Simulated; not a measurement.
# C3H15GeNSi2: one molecule under many settings

Aim: run C3H15GeNSi2 under a spread of inputs, and see what each costs and gives.

Computed with an electronic-structure code, Gaussian basis. Level: the settings change from run to run.

### 1 The geometry

The geometry comes from an earlier relaxation with PBE0-D4 in a triple-zeta def2 set; it is a stationary point, not always the lowest conformer.

SMILES `C[SiH2][N]([GeH3])[SiH](C)C`, 22 atoms, charge 0, spin multiplicity 1.

Atoms are counted from 1 here; the program's logs count them from 0.

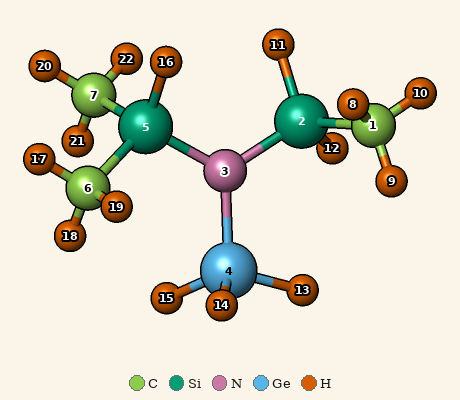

The structure; carbon green, silicon teal, nitrogen pink, germanium blue, hydrogen orange; atoms are numbered from 1 in the order of the file.

Coordinates:

```
C     1.30313   -2.50829   -1.49425
Si    1.51114   -0.71316   -1.02952
N     0.04954   -0.00084   -0.43597
Ge   -1.28420    0.42604   -1.63940
Si   -0.12132    0.36509    1.25504
C    -1.93194    0.43218    1.71678
C     0.71108    1.97852    1.69359
H     0.97750   -3.09496   -0.63181
H     0.55742   -2.62421   -2.28547
H     2.24588   -2.92616   -1.85805
H     2.53701   -0.58678    0.04460
H     1.99366    0.03722   -2.22492
H    -0.72321    0.15475   -3.04518
H    -2.53119   -0.44324   -1.39734
H    -1.66672    1.91101   -1.49531
H     0.53435   -0.73174    2.02681
H    -2.03046    0.61446    2.79047
H    -2.45792    1.24026    1.19999
H    -2.44090   -0.50696    1.48778
H     0.62707    2.18730    2.76382
H     0.25743    2.81121    1.14866
H     1.77325    1.94839    1.43827
```

### 2 r2SCANh/aug-cc-pVDZ

Set apart from the defaults: multiplicity 3, atoms shaken by 0.08 Å, a point charge of 1.00 e beside it, D4 dispersion.

Input file in.yaml:

```yaml
crystal:
  periodic: [false, false, false]
  atoms:
    - {symbol: C, position_ang: [1.273153, -2.456034, -1.338063]}
    - {symbol: Si, position_ang: [1.388252, -0.740854, -0.968212]}
    - {symbol: N, position_ang: [0.151700, 0.022693, -0.554758]}
    - {symbol: Ge, position_ang: [-1.278209, 0.469143, -1.856219]}
    - {symbol: Si, position_ang: [-0.218437, 0.512617, 1.280997]}
    - {symbol: C, position_ang: [-1.863817, 0.388977, 1.672075]}
    - {symbol: C, position_ang: [0.681586, 1.881472, 1.756229]}
    - {symbol: H, position_ang: [0.975985, -3.063955, -0.662850]}
    - {symbol: H, position_ang: [0.674765, -2.543488, -2.299132]}
    - {symbol: H, position_ang: [2.253763, -2.967513, -1.789110]}
    - {symbol: H, position_ang: [2.377521, -0.558458, -0.009775]}
    - {symbol: H, position_ang: [2.070589, 0.054980, -2.119730]}
    - {symbol: H, position_ang: [-0.830691, 0.262324, -3.170998]}
    - {symbol: H, position_ang: [-2.594994, -0.338682, -1.226129]}
    - {symbol: H, position_ang: [-1.626706, 1.894945, -1.477503]}
    - {symbol: H, position_ang: [0.554937, -0.770998, 1.999476]}
    - {symbol: H, position_ang: [-1.929306, 0.562044, 2.772787]}
    - {symbol: H, position_ang: [-2.413461, 1.173938, 1.098908]}
    - {symbol: H, position_ang: [-2.484804, -0.575555, 1.536358]}
    - {symbol: H, position_ang: [0.645308, 2.095229, 2.840951]}
    - {symbol: H, position_ang: [0.189642, 2.844213, 1.300893]}
    - {symbol: H, position_ang: [1.853518, 2.045102, 1.454452]}
basis:
  gaussian: {orbitals: aug-cc-pVDZ, point_charges: [{charge: 1.00, position_ang: [7.182, -0.327, 0.603]}]}
magnetization: {spin_polarized: true, initial_magnetization: 2}
hamiltonian: {xc: {name: r2SCANh}, dispersion: d4}
output: {forces: true}
```

On the command line:

```bash
> dft run in.yaml --threads 4 --pin off --events-out ev --progress --plain --max-ram 46080MiB --backend cuda --devices 0, --max-vram 37GiB
```

The log of the run (excerpt; [...] marks lines left out):

```text
Functional definition: r2SCANh
  name "r2SCANh"
  cite "Bursch, Neugebauer, Ehlert & Grimme, J. Chem. Phys. 156, 134105 (2022) doi:10.1063/5.0086040"
  cite "Furness, Kaplan, Ning, Perdew & Sun, J. Phys. Chem. Lett. 11, 8208 (2020) doi:10.1021/acs.jpclett.0c02405"
  cite "Furness, Kaplan, Ning, Perdew & Sun, J. Phys. Chem. Lett. 11, 9248 (2020) doi:10.1021/acs.jpclett.0c03077"
  parent r2scan
[...]
3165 factors; integrals over basis functions are off by at most 1.1e-3 eV
[...]
mean field -77107.43120734 eV, -2833.6458315757 hartree, gradient 2.6e-5 eV, S^2 2.010098; 8 other end points of the search recorded, 0 dependent functions left out
[...]
reference -77107.43129912 eV, -2833.6458349486 hartree; 51, 49 occupied and 266, 268 virtual orbitals, 3165 factors
Total energy: -77107.61972272 eV, -2833.6527593880 hartree
Atom 0 at     1.273153    -2.456034    -1.338063 Å, force     3.154328     0.319077    -8.714831 eV/Å
Atom 1 at     1.388252    -0.740854    -0.968212 Å, force    10.603234    -2.943565    -2.963480 eV/Å
Atom 2 at     0.151700     0.022693    -0.554758 Å, force   -10.386222     6.125596     3.360875 eV/Å
Atom 3 at    -1.278209     0.469143    -1.856219 Å, force    -2.445680    -0.375982     3.709303 eV/Å
Atom 4 at    -0.218437     0.512617     1.280997 Å, force     4.093759    -6.018450    -1.439112 eV/Å
Atom 5 at    -1.863817     0.388977     1.672075 Å, force    -5.607875    -0.773901     0.630427 eV/Å
Atom 6 at     0.681586     1.881472     1.756229 Å, force     3.736642     6.336719    -0.428346 eV/Å
Atom 7 at     0.975985    -3.063955    -0.662850 Å, force    -2.618104    -4.253756     5.156893 eV/Å
Atom 8 at     0.674765    -2.543488    -2.299132 Å, force    -0.104692    -0.157125     1.132975 eV/Å
Atom 9 at     2.253763    -2.967513    -1.789110 Å, force    -1.450365     1.655278     1.281717 eV/Å
Atom 10 at     2.377521    -0.558458    -0.009775 Å, force     1.953453     0.202069     1.998685 eV/Å
Atom 11 at     2.070589     0.054980    -2.119730 Å, force    -0.567686    -0.307471    -0.124631 eV/Å
Atom 12 at    -0.830691     0.262324    -3.170998 Å, force     0.835987    -0.588453    -2.469591 eV/Å
Atom 13 at    -2.594994    -0.338682    -1.226129 Å, force     1.498445     0.541199    -0.941264 eV/Å
Atom 14 at    -1.626706     1.894945    -1.477503 Å, force     0.189940     0.366914    -0.054827 eV/Å
Atom 15 at     0.554937    -0.770998     1.999476 Å, force    -0.814301     1.207912    -0.982359 eV/Å
Atom 16 at    -1.929306     0.562044     2.772787 Å, force    -0.115217     0.356469    -0.542028 eV/Å
Atom 17 at    -2.413461     1.173938     1.098908 Å, force    -0.139782    -0.165053     0.739023 eV/Å
Atom 18 at    -2.484804    -0.575555     1.536358 Å, force     1.399998     1.244650    -0.101773 eV/Å
Atom 19 at     0.645308     2.095229     2.840951 Å, force    -0.048273    -0.430353    -0.187419 eV/Å
Atom 20 at     0.189642     2.844213     1.300893 Å, force     0.694735    -1.401649     0.637788 eV/Å
Atom 21 at     1.853518     2.045102     1.454452 Å, force    -2.809251    -0.932338     0.559721 eV/Å
Dipole moment:    -4.583685     0.363036    -0.209868 e Å
```

Run time: 10 s. Hardware: 1 × H100 (card shared with other runs) with 4 threads of AMD EPYC 7R13, shared host; peak host memory 1.2 GiB.

Largest force 12.518 eV/Å, dipole 22.11 D, ⟨S²⟩ 2.010.

### 3 SVWN5/aug-pcseg-2

This run has high accuracy.

Input file in.yaml:

```yaml
crystal:
  periodic: [false, false, false]
  atoms:
    - {symbol: C, position_ang: [1.303134, -2.508290, -1.494249]}
    - {symbol: Si, position_ang: [1.511141, -0.713163, -1.029524]}
    - {symbol: N, position_ang: [0.049541, -0.000835, -0.435971]}
    - {symbol: Ge, position_ang: [-1.284198, 0.426039, -1.639398]}
    - {symbol: Si, position_ang: [-0.121319, 0.365089, 1.255045]}
    - {symbol: C, position_ang: [-1.931944, 0.432183, 1.716779]}
    - {symbol: C, position_ang: [0.711081, 1.978518, 1.693588]}
    - {symbol: H, position_ang: [0.977501, -3.094956, -0.631813]}
    - {symbol: H, position_ang: [0.557423, -2.624207, -2.285469]}
    - {symbol: H, position_ang: [2.245876, -2.926157, -1.858048]}
    - {symbol: H, position_ang: [2.537008, -0.586776, 0.044599]}
    - {symbol: H, position_ang: [1.993662, 0.037218, -2.224923]}
    - {symbol: H, position_ang: [-0.723211, 0.154750, -3.045178]}
    - {symbol: H, position_ang: [-2.531191, -0.443240, -1.397337]}
    - {symbol: H, position_ang: [-1.666716, 1.911009, -1.495306]}
    - {symbol: H, position_ang: [0.534351, -0.731739, 2.026808]}
    - {symbol: H, position_ang: [-2.030456, 0.614459, 2.790474]}
    - {symbol: H, position_ang: [-2.457924, 1.240265, 1.199992]}
    - {symbol: H, position_ang: [-2.440900, -0.506965, 1.487780]}
    - {symbol: H, position_ang: [0.627066, 2.187299, 2.763819]}
    - {symbol: H, position_ang: [0.257428, 2.811209, 1.148661]}
    - {symbol: H, position_ang: [1.773247, 1.948388, 1.438272]}
basis:
  gaussian: {orbitals: aug-pcseg-2}
hamiltonian: {xc: {name: SVWN5}}
accuracy: high
output: {forces: true}
```

The command is unchanged.

The log of the run (excerpt; [...] marks lines left out):

```text
Functional definition: SVWN5
  name "SVWN5"
  cite "Dirac, Proc. Camb. Phil. Soc. 26, 376 (1930) doi:10.1017/S0305004100016108"
  cite "Slater, Phys. Rev. 81, 385 (1951) doi:10.1103/PhysRev.81.385"
  cite "Vosko, Wilk & Nusair, Can. J. Phys. 58, 1200 (1980) doi:10.1139/p80-159"
[...]
10096 factors; integrals over basis functions are off by at most 6.8e-9 eV
[...]
mean field -76933.08822949 eV, -2827.2388453137 hartree, gradient 8.0e-8 eV, S^2 0.000000; 0 other end points of the search recorded, 0 dependent functions left out
[...]
reference -76933.08824043 eV, -2827.2388457156 hartree; 50, 50 occupied and 638, 638 virtual orbitals, 10096 factors
Total energy: -76933.08824043 eV, -2827.2388457156 hartree
Atom 0 at     1.303134    -2.508290    -1.494249 Å, force     0.048293     0.446224     0.118698 eV/Å
[...]
Atom 12 at    -0.723211     0.154750    -3.045178 Å, force     0.046751    -0.012770     0.000443 eV/Å
Atom 13 at    -2.531191    -0.443240    -1.397337 Å, force    -0.016966    -0.014038     0.028135 eV/Å
Atom 14 at    -1.666716     1.911009    -1.495306 Å, force     0.000066     0.021314     0.019642 eV/Å
Atom 15 at     0.534351    -0.731739     2.026808 Å, force     0.088785    -0.123864     0.055450 eV/Å
Atom 16 at    -2.030456     0.614459     2.790474 Å, force    -0.009385     0.048932     0.270408 eV/Å
Atom 17 at    -2.457924     1.240265     1.199992 Å, force    -0.116562     0.214456    -0.161882 eV/Å
Atom 18 at    -2.440900    -0.506965     1.487780 Å, force    -0.118415    -0.245711    -0.073084 eV/Å
Atom 19 at     0.627066     2.187299     2.763819 Å, force    -0.028695     0.038048     0.269729 eV/Å
Atom 20 at     0.257428     2.811209     1.148661 Å, force    -0.126551     0.197155    -0.146680 eV/Å
Atom 21 at     1.773247     1.948388     1.438272 Å, force     0.272422    -0.028630    -0.073997 eV/Å
Dipole moment:    -0.180127     0.009518    -0.009296 e Å
```

It took 20 s on 1 × H100 (card shared with other runs) with 4 threads of AMD EPYC 7R13, shared host; peak host memory 2.9 GiB.

Largest force 0.494 eV/Å, dipole 0.87 D.

### 4 SVWN5/def2-TZVPP

This run has charge -1, multiplicity 2.

in.yaml, as its differences from that of step 3:

```diff
@@ -26,5 +26,6 @@
 basis:
-  gaussian: {orbitals: aug-pcseg-2}
+  gaussian: {orbitals: def2-TZVPP}
+total_charge: -1
+magnetization: {spin_polarized: true, initial_magnetization: 1}
 hamiltonian: {xc: {name: SVWN5}}
-accuracy: high
 output: {forces: true}
```

Launched as before.

The log of the run (excerpt; [...] marks lines left out):

```text
Functional definition: SVWN5
  name "SVWN5"
  cite "Dirac, Proc. Camb. Phil. Soc. 26, 376 (1930) doi:10.1017/S0305004100016108"
  cite "Slater, Phys. Rev. 81, 385 (1951) doi:10.1103/PhysRev.81.385"
  cite "Vosko, Wilk & Nusair, Can. J. Phys. 58, 1200 (1980) doi:10.1139/p80-159"
[...]
2514 factors; their error is unknown
[...]
mean field -76929.90919336 eV, -2827.1220178907 hartree, gradient 3.4e-6 eV, S^2 0.750477; 10 other end points of the search recorded, 0 dependent functions left out
[...]
reference -76929.90924816 eV, -2827.1220199044 hartree; 51, 50 occupied and 415, 416 virtual orbitals, 2514 factors
Total energy: -76929.90924816 eV, -2827.1220199044 hartree
Atom 0 at     1.303134    -2.508290    -1.494249 Å, force     0.197455     0.093041    -0.027216 eV/Å
Atom 1 at     1.511141    -0.713163    -1.029524 Å, force    -0.456757     0.025045    -0.203759 eV/Å
[...]
Atom 12 at    -0.723211     0.154750    -3.045178 Å, force     0.376978    -0.192457    -0.096220 eV/Å
Atom 13 at    -2.531191    -0.443240    -1.397337 Å, force    -0.071638    -0.193518     0.180261 eV/Å
Atom 14 at    -1.666716     1.911009    -1.495306 Å, force     0.081135     0.238232     0.258565 eV/Å
Atom 15 at     0.534351    -0.731739     2.026808 Å, force     0.060076    -0.096369     0.243117 eV/Å
Atom 16 at    -2.030456     0.614459     2.790474 Å, force    -0.058303     0.150684     0.653450 eV/Å
Atom 17 at    -2.457924     1.240265     1.199992 Å, force    -0.031708     0.112965    -0.142569 eV/Å
Atom 18 at    -2.440900    -0.506965     1.487780 Å, force    -0.133584    -0.361015    -0.177154 eV/Å
Atom 19 at     0.627066     2.187299     2.763819 Å, force    -0.054195     0.156722     0.605574 eV/Å
Atom 20 at     0.257428     2.811209     1.148661 Å, force    -0.180225     0.117437    -0.185206 eV/Å
Atom 21 at     1.773247     1.948388     1.438272 Å, force     0.336912    -0.074308    -0.118997 eV/Å
Dipole moment:    -0.075750    -0.132454    -0.008042 e Å
```

It took 11 s on 1 × H100 (card shared with other runs) with 4 threads of AMD EPYC 7R13, shared host; peak host memory 1.2 GiB.

Largest force 1.039 eV/Å, ⟨S²⟩ 0.750.

### 5 PBE/def2-TZVP

Set apart from the defaults: charge +1, multiplicity 2, a grid of angular degree 47.

in.yaml, as its differences from that of step 4:

```diff
@@ -26,6 +26,5 @@
 basis:
-  gaussian: {orbitals: def2-TZVPP}
-total_charge: -1
+  gaussian: {orbitals: def2-TZVP, final_grid: {core_spheres: 20, valence_spheres: 16, degree: 47}}
+total_charge: 1
 magnetization: {spin_polarized: true, initial_magnetization: 1}
-hamiltonian: {xc: {name: SVWN5}}
-output: {forces: true}
+hamiltonian: {xc: {name: PBE}}
```

The command is unchanged.

The log of the run:

```text
Functional definition: PBE
  name "PBE"
  cite "Perdew, Burke & Ernzerhof, Phys. Rev. Lett. 77, 3865 (1996) doi:10.1103/PhysRevLett.77.3865"
  parent pbe
  parameter kappa = 0.804
  parameter beta = 0.06672455060314922
  exchange = pbe_x(kappa = kappa, mu = beta*pi^2/3)
  correlation = pbe_c(beta = beta)
2217 factors; their error is unknown
mean field evaluation 1: about -77045.8820 eV, gradient 1.0e2 eV
mean field evaluation 2: about -76735.1620 eV, gradient 2.1e2 eV
mean field evaluation 4: about -77084.8587 eV, gradient 3.8e1 eV
mean field evaluation 8: about -77091.9071 eV, gradient 3.0e0 eV
mean field evaluation 16: about -77091.9010 eV, gradient 1.3e-2 eV
mean field evaluation 32: about -77090.4233 eV, gradient 3.1e0 eV
mean field -77091.90101792 eV, -2833.0751076412 hartree, gradient 1.1e-5 eV, S^2 0.753022; 4 other end points of the search recorded, 0 dependent functions left out
reference -77091.90107799 eV, -2833.0751098487 hartree; 50, 49 occupied and 286, 287 virtual orbitals, 2217 factors
Total energy: -77091.90107799 eV, -2833.0751098487 hartree
```

Wall time 4 s (1 × H100 (card shared with other runs) with 4 threads of AMD EPYC 7R13, shared host); peak host memory 1.1 GiB.

⟨S²⟩ 0.753.

### 6 PBE0-DH/6-31G

Set apart from the defaults: charge +1, multiplicity 2, atoms shaken by 0.08 Å, a point charge of 2.00 e beside it.

Input file in.yaml:

```yaml
crystal:
  periodic: [false, false, false]
  atoms:
    - {symbol: C, position_ang: [1.219089, -2.370214, -1.464533]}
    - {symbol: Si, position_ang: [1.637176, -0.596133, -1.059673]}
    - {symbol: N, position_ang: [-0.056862, 0.127510, -0.442874]}
    - {symbol: Ge, position_ang: [-1.346510, 0.280502, -1.679659]}
    - {symbol: Si, position_ang: [-0.253319, 0.425214, 1.372718]}
    - {symbol: C, position_ang: [-1.999740, 0.508546, 1.668257]}
    - {symbol: C, position_ang: [0.587133, 2.005753, 1.841897]}
    - {symbol: H, position_ang: [1.018015, -3.215052, -0.595782]}
    - {symbol: H, position_ang: [0.578819, -2.665564, -2.337553]}
    - {symbol: H, position_ang: [2.333702, -2.857338, -1.806688]}
    - {symbol: H, position_ang: [2.589726, -0.556956, -0.045807]}
    - {symbol: H, position_ang: [1.997273, -0.051578, -2.112766]}
    - {symbol: H, position_ang: [-0.783195, 0.181206, -3.008703]}
    - {symbol: H, position_ang: [-2.324777, -0.394263, -1.374712]}
    - {symbol: H, position_ang: [-1.579991, 1.968787, -1.432502]}
    - {symbol: H, position_ang: [0.538530, -0.743480, 1.965773]}
    - {symbol: H, position_ang: [-2.136490, 0.597295, 2.663065]}
    - {symbol: H, position_ang: [-2.467430, 1.305256, 1.173195]}
    - {symbol: H, position_ang: [-2.562195, -0.544119, 1.510301]}
    - {symbol: H, position_ang: [0.722070, 2.145831, 2.827774]}
    - {symbol: H, position_ang: [0.304279, 2.941335, 1.180702]}
    - {symbol: H, position_ang: [1.662604, 1.863105, 1.361082]}
basis:
  gaussian: {orbitals: 6-31G, point_charges: [{charge: 2.00, position_ang: [6.629, -0.128, 0.306]}]}
total_charge: 1
magnetization: {spin_polarized: true, initial_magnetization: 1}
hamiltonian: {xc: {name: PBE0-DH}}
output: {forces: true}
```

On the command line:

```bash
> dft run in.yaml --threads 4 --pin off --events-out ev --progress --plain --max-ram 46080MiB --backend cpu
```

The log of the run (excerpt; [...] marks lines left out):

```text
Functional definition: PBE0-DH
  name "PBE0-DH"
  cite "Brémond & Adamo, J. Chem. Phys. 135, 024106 (2011) doi:10.1063/1.3604569"
  cite "Perdew, Burke & Ernzerhof, Phys. Rev. Lett. 77, 3865 (1996) doi:10.1103/PhysRevLett.77.3865"
[...]
1525 factors; integrals over basis functions are off by at most 6.9e-4 eV
[...]
mean field -77062.37383813 eV, -2831.9900037982 hartree, gradient 3.8e-6 eV, S^2 0.761507; 2 other end points of the search recorded, 0 dependent functions left out
23 core orbitals not correlated: weight in the atoms' cores, before any rotation towards them, 1.000 or more for the frozen orbitals, at most 0.000 for the correlated occupied ones
reference -77062.37386239 eV, -2831.9900046899 hartree; 27, 26 occupied and 71, 72 virtual orbitals, 1525 factors
second order -23.74035992 eV of doubles, -0.00000000 eV of singles
[...]
Atom 12 at    -0.783195     0.181206    -3.008703 Å, force     0.792513    -0.389571    -1.354311 eV/Å
Atom 13 at    -2.324777    -0.394263    -1.374712 Å, force    -8.210796    -5.591704     2.611645 eV/Å
Atom 14 at    -1.579991     1.968787    -1.432502 Å, force     0.137169    -1.844966    -0.213619 eV/Å
Atom 15 at     0.538530    -0.743480     1.965773 Å, force    -0.319886     0.320082    -0.293180 eV/Å
Atom 16 at    -2.136490     0.597295     2.663065 Å, force    -0.656500     0.850170     3.820090 eV/Å
Atom 17 at    -2.467430     1.305256     1.173195 Å, force    -0.961134     1.024366    -0.774782 eV/Å
Atom 18 at    -2.562195    -0.544119     1.510301 Å, force     1.138311     2.574008    -0.222307 eV/Å
Atom 19 at     0.722070     2.145831     2.827774 Å, force     0.075139     0.892843     3.680436 eV/Å
Atom 20 at     0.304279     2.941335     1.180702 Å, force    -0.222696    -1.765083     2.004801 eV/Å
Atom 21 at     1.662604     1.863105     1.361082 Å, force    -1.483660     0.196386     1.264491 eV/Å
Dipole moment:    -0.449062    -0.150775    -0.059071 e Å
```

It took 17 s on 4 threads of AMD EPYC 7R13, shared host; peak memory 0.98 GiB.

Largest force 10.272 eV/Å, ⟨S²⟩ 0.762.

### 7 wPBEh/def2-TZVPD

Options: atoms shaken by 0.08 Å, density fitting with def2-universal-jkfit.

Input file in.yaml:

```yaml
crystal:
  periodic: [false, false, false]
  atoms:
    - {symbol: C, position_ang: [1.256946, -2.387267, -1.570038]}
    - {symbol: Si, position_ang: [1.461654, -0.744355, -1.060232]}
    - {symbol: N, position_ang: [0.075753, -0.051656, -0.441012]}
    - {symbol: Ge, position_ang: [-1.300706, 0.510665, -1.733138]}
    - {symbol: Si, position_ang: [-0.026485, 0.414484, 1.363610]}
    - {symbol: C, position_ang: [-1.946001, 0.320839, 1.672241]}
    - {symbol: C, position_ang: [0.837264, 2.027337, 1.759074]}
    - {symbol: H, position_ang: [0.914243, -3.062173, -0.573295]}
    - {symbol: H, position_ang: [0.694287, -2.753491, -2.332500]}
    - {symbol: H, position_ang: [2.174737, -2.974750, -1.849210]}
    - {symbol: H, position_ang: [2.597437, -0.643183, 0.026900]}
    - {symbol: H, position_ang: [1.965478, -0.041420, -2.156275]}
    - {symbol: H, position_ang: [-0.703635, 0.195086, -2.958601]}
    - {symbol: H, position_ang: [-2.510617, -0.516865, -1.559877]}
    - {symbol: H, position_ang: [-1.605347, 1.899521, -1.438525]}
    - {symbol: H, position_ang: [0.573916, -0.664220, 1.957739]}
    - {symbol: H, position_ang: [-2.047806, 0.629664, 2.837021]}
    - {symbol: H, position_ang: [-2.470839, 1.189239, 1.342648]}
    - {symbol: H, position_ang: [-2.393406, -0.410443, 1.659187]}
    - {symbol: H, position_ang: [0.661478, 2.116401, 2.926750]}
    - {symbol: H, position_ang: [0.385488, 2.887932, 1.208510]}
    - {symbol: H, position_ang: [1.671599, 2.102329, 1.387033]}
basis:
  gaussian: {orbitals: def2-TZVPD, fitting: {mean_field: def2-universal-jkfit}}
hamiltonian: {xc: {name: wPBEh}}
```

On the command line:

```bash
> dft run in.yaml --threads 4 --pin off --events-out ev --progress --plain --max-ram 46080MiB --backend cuda --devices 0, --max-vram 37GiB
```

The log of the run (excerpt; [...] marks lines left out):

```text
Functional definition: wPBEh
  name "wPBEh"
  cite "Heyd, Scuseria & Ernzerhof, J. Chem. Phys. 118, 8207 (2003) doi:10.1063/1.1564060"
  cite "Krukau, Vydrov, Izmaylov & Scuseria, J. Chem. Phys. 125, 224106 (2006) doi:10.1063/1.2404663"
  cite "Heyd & Scuseria, J. Chem. Phys. 120, 7274 (2004) doi:10.1063/1.1668634"
  cite "Ernzerhof & Perdew, J. Chem. Phys. 109, 3313 (1998) doi:10.1063/1.476928"
  cite "Perdew, Burke & Ernzerhof, Phys. Rev. Lett. 77, 3865 (1996) doi:10.1103/PhysRevLett.77.3865"
  parent pbe
[...]
1094 factors; integrals over basis functions are off by at most 6.7e-1 eV
1094 factors; integrals over basis functions are off by at most 1.9e-7 eV
[...]
mean field -77100.58700820 eV, -2833.3943118963 hartree, gradient 3.5e-5 eV, S^2 0.000000; 0 other end points of the search recorded, 0 dependent functions left out
reference -77100.58708284 eV, -2833.3943146393 hartree; 50, 50 occupied and 373, 373 virtual orbitals, 1094 factors
Total energy: -77100.58708284 eV, -2833.3943146393 hartree
```

It took 2.3 s on 1 × H100 (card shared with other runs) with 4 threads of AMD EPYC 7R13, shared host; peak host memory 0.88 GiB.

(Part 1 of 2 ends here.)
